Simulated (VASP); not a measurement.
# Bands of CdF₂ along high-symmetry lines, by element

CdF₂ in the cubic space group Fm3̄m; a = 5.388 Å. An r²SCAN calculation by VASP (5 × 5 × 5 k-points). The size of the dots shows how much of each state lies on each element, as shares of the weight projected on atoms.

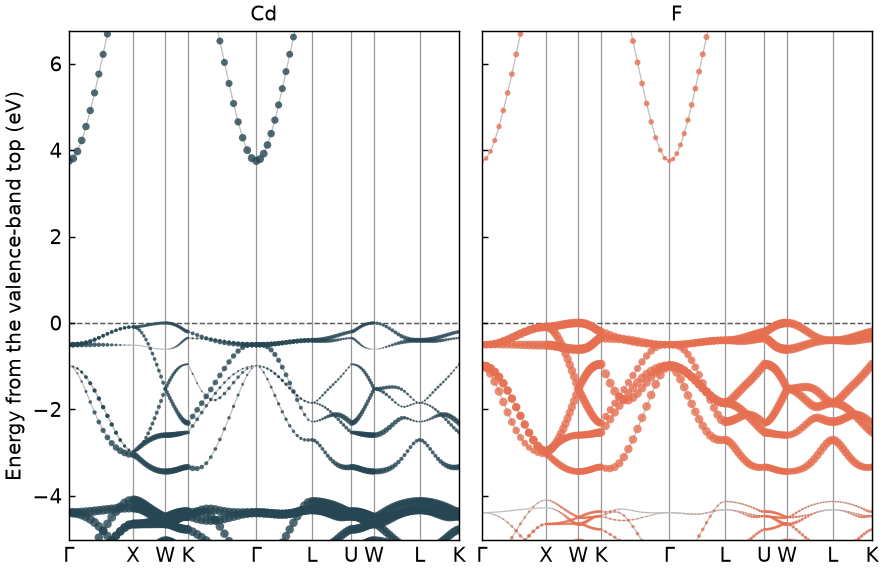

At the valence-band top, at W, 87 % of the weight lies on F and 13 % on Cd. At the conduction-band bottom, at Γ, 77 % of the weight lies on Cd and 23 % on F. Along this path the valence-band top lies at W and the conduction-band bottom at Γ. That makes an indirect gap of 3.75 eV. Vertical transitions start at 4.25 eV, at Γ. Spin–orbit coupling isn't included.

Measured cost: 2.4 min on 4 MPI ranks of AMD EPYC 7R43 (Zen 3), shared host (VASP, SCF and bands, r2SCAN, CdF2, 3 atoms, k-mesh 5×5×5, cutoff 520 eV).
